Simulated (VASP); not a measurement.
## V3Sb2: energy above the lowest point against volume scale, fitted and tested on a withheld row

System: V3Sb2, 6 V and 4 Sb in the cell, space group R-3m. From the study “V3Sb2: structure and properties in VASP”.

Method: LDA, spin-polarised from a ferromagnetic start; plane waves and PAW (V_sv, Sb) (VASP 6.6.1). Settings shared by all rows: PAW datasets (V_sv, Sb), PAW release LDA 64, 6×6×6 k-mesh, ENCUT 400 eV, ISMEAR 1, SIGMA 0.2 eV, starting moments 2 2 2 2 2 2 0 0 0 0 μB. Spin-orbit coupling is left out, and with elements this heavy it would split and shift bands near the Fermi level. Only the typed magnetic starts were tried, so the magnetic ground state may differ and with it the other results. Modes at Γ alone can't show that the crystal is stable at other wave vectors. No search among competing phases was made, and a listed structure need not be the one stable at ambient conditions. All values are for a static lattice at zero temperature.

The table, with one value held back:

```
volume scale  energy above the lowest point (meV/atom)
        0.94                                     38.30
        0.96                                     17.55
        0.98                                      5.05
           1                                      0.00
        1.02                                         ?
        1.04                                      9.32
        1.06                                     22.34
```

Fit the rows given and predict the energy above the lowest point at volume scale = 1.02.

**Law.** Energy against volume follows the Birch–Murnaghan form, which is a polynomial in the Eulerian strain: third order, a cubic in t = (V/1)^(−2/3) − 1. In symbols, E = c0 + c1 t + c2 t² + c3 t³, with energy above the lowest point in meV/atom.

**Fit.** Least squares on 6 rows gives c0 = 0.014006, c1 = 118.406, c2 = 18628.7 and c3 = 3586.58.

```
volume scale          t  computed     fit  computed − fit
        0.94   0.042113     38.30  38.306          -0.006
        0.96   0.027588     17.55  17.535           0.015
        0.98    0.01356      5.05   5.054          -0.004
           1          0      0.00   0.014          -0.014
        1.04  -0.025808      9.32   9.304           0.016
        1.06  -0.038101     22.34  22.347          -0.007
```

The slope vanishes at t = -0.003181, so the minimum lies at V = 1 × (1 + t)^(−3/2) = 1.005.

Shape and fractional positions are held, so this modulus can lie above that of a cell free to relax.

**Prediction.** At volume scale = 1.02, t = -0.013115, so the law predicts 1.657 meV/atom. The computed value is 1.64 meV/atom, 0.017 below the prediction. The row lies between fitted rows, so this is an interpolation. The miss is 1.5 times the rms residual of the fit, 0.011.

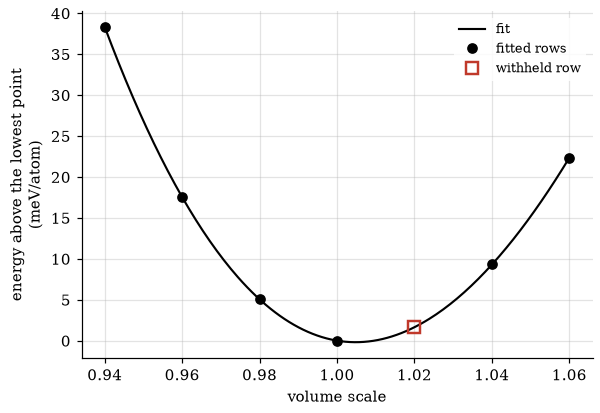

The rows, the fitted law and the withheld row.

Measured cost of this study's runs, whether or not they are used above (VASP, SCF, LDA, spin-polarised, V3Sb2, 10 atoms, k-mesh 6×6×6, cutoff 400 eV): 7 runs, 51 to 57 s each, on 8 MPI ranks of AMD EPYC 9R45 (Zen 5), shared host.

[Lines on the potential files, build, host, timing and source positions are cut from VASP's logs without a mark.]

[Logs are printed without paths, hosts, clocks, repeated set-up lines and the standing remarks that a program may print on its own settings, such as how far it seeks lower states.]

[Hosts, paths, dates, database ids (printed as entryN), source tags and the programs' standing remarks are cut or masked in the printed files.]

[A measured line is paired with the nearest computed mode of its activity, which favours agreement.]

[In band tables of VASP the shares of atoms and orbitals are scaled to a sum of 1 inside the atoms' spheres.]
